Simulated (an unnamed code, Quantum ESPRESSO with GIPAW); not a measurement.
# 1H NMR parameters across crystals

All values are calculated: GIPAW with PBEsol, plane-wave PAW files from pslibrary 1.0.0 recipes, without spin-orbit coupling (Quantum ESPRESSO with GIPAW, a patched development version). Reference lines, from the same functional and files: 1H: δ = (29.71 − σ) / 1.204, zero at TMS, fitted to 11 measured values, from Ca(BH4)2, Ca(OH)2, CsH2PO4, LiBH4, LiH, MgH2, NaH, NaOH and NH4H2PO4, with a scatter of 0.61 ppm r.m.s., with σ taken with the shape term of a sphere. Kinds of site that fitted badly were split off after the misses were seen, so the scatter is that of the points kept. Spans are on the shift scale, from tensors without the shape term.

Some cells are computed entries of the Materials Project and may be hypothetical forms.

One H site from each crystal (a cation's neighbours lie within 1.2 to 1.3 times its shortest bond, with room for larger anions, an anion's are the cations that count it, and covalent partners count by their radii):

```csv
crystal,space group,surroundings,neighbours,mean bond (Å),δ_iso (ppm),span (ppm)
NaHF2,C2,centred between two F,2,1.145,13.50,38.79
CH4N2S,Pmc2_1,bound to N,1,1.012,3.35,6.19
K2LiAlH6,Fm-3m,bound to Al,1,1.787,3.13,1.68
KMgH3,Pm-3m,bound to Mg2K4,6,2.568,3.09,1.12
KAlH4,I4_1/a,bound to Al,1,1.645,1.95,1.61
NaOH,P4/nmm,"bound to O, H bond to O at 2.24 Å",1,0.976,-1.31,16.59
KH2N,P2_1/m,bound to N,1,1.035,-3.08,8.81
```

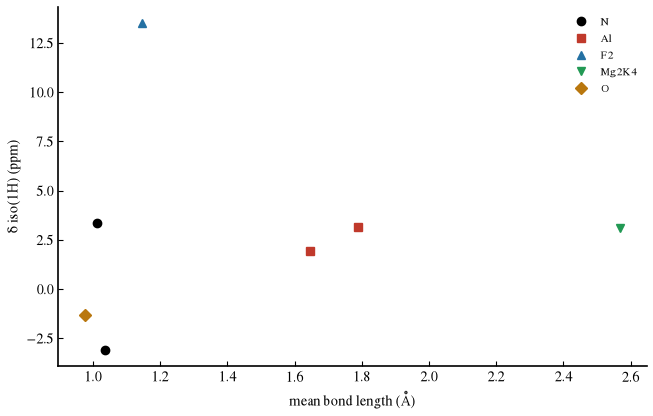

δ_iso against mean bond length, by kind of first shell.

Ranges by kind of site: Al: 1.95 to 3.13 ppm (2 sites); N: -3.08 to 3.35 ppm (2 sites).

**Question.** Estimate the values for two more sites:

```
crystal  space group  surroundings  neighbours  mean bond (Å)
  LiH2N      P-42_1m    bound to N           1          1.035
  LiH2N           Cc    bound to N           1          1.036
```

Calculated:

| crystal | space group | surroundings | neighbours | mean bond (Å) | δ_iso (ppm) | span (ppm) |
| --- | --- | --- | --- | --- | --- | --- |
| LiH2N | P-42_1m | bound to N | 1 | 1.035 | -0.79 | 12.73 |
| LiH2N | Cc | bound to N | 1 | 1.036 | -2.01 | 10.57 |

LiH2N (P-42_1m) lies inside the range of the 2 listed sites of the same kind. LiH2N (Cc) lies inside the range of the 2 listed sites of the same kind.

Measured cost of this study's runs, whether or not they are used above, on shared hosts:

| program | run | level | formula | atoms | k-mesh | cutoff | hardware | runs | wall time |
| --- | --- | --- | --- | --- | --- | --- | --- | --- | --- |
| unnamed code | SCF and fields at the nuclei | PBEsol | NaHO | 6 | 5×5×7 | 420 eV | 4 threads of AMD EPYC 7R43 (Zen 3) | 1 | 0.63 s |
| unnamed code | SCF and fields at the nuclei | PBEsol | KH2N | 8 | 6×7×5 | 420 eV | 4 threads of Intel Xeon 6975P-C (Granite Rapids) | 1 | 0.98 s |
| unnamed code | SCF and fields at the nuclei | PBEsol | various | 4 to 16 | 3×4×3 to 9×9×9 | 420 eV | 4 threads of Arm Neoverse V1 | 5 | 0.87 to 2.9 s each |
| unnamed code | SCF and fields at the nuclei | PBEsol | LiH2N | 8 | 5×5×4 | 420 eV | 4 threads of Arm Neoverse V2 | 1 | 0.64 s |
| unnamed code | SCF and fields at the nuclei | PBEsol | KMgH3 | 5 | 6×6×6 | 420 eV | 2 threads of AMD EPYC 9R45 (Zen 5) | 1 | 1.3 s |
| unnamed code | SCF and fields at the nuclei | PBEsol | NaHF2 | 4 | 5×5×6 | 420 eV | 4 threads of Intel Xeon Platinum 8559C (Emerald Rapids) | 1 | 0.55 s |

Each time is that of one step. Some steps read the files of earlier runs, which need not all be listed here.

[Logs are printed without paths, hosts, clocks, repeated set-up lines and the standing remarks that a program may print on its own settings, such as how far it seeks lower states.]

[Hosts, paths, dates, database ids (printed as entryN), source tags and the programs' standing remarks are cut or masked in the printed files.]

[This study's Quantum ESPRESSO runs used a patched development version (8.0dev).]
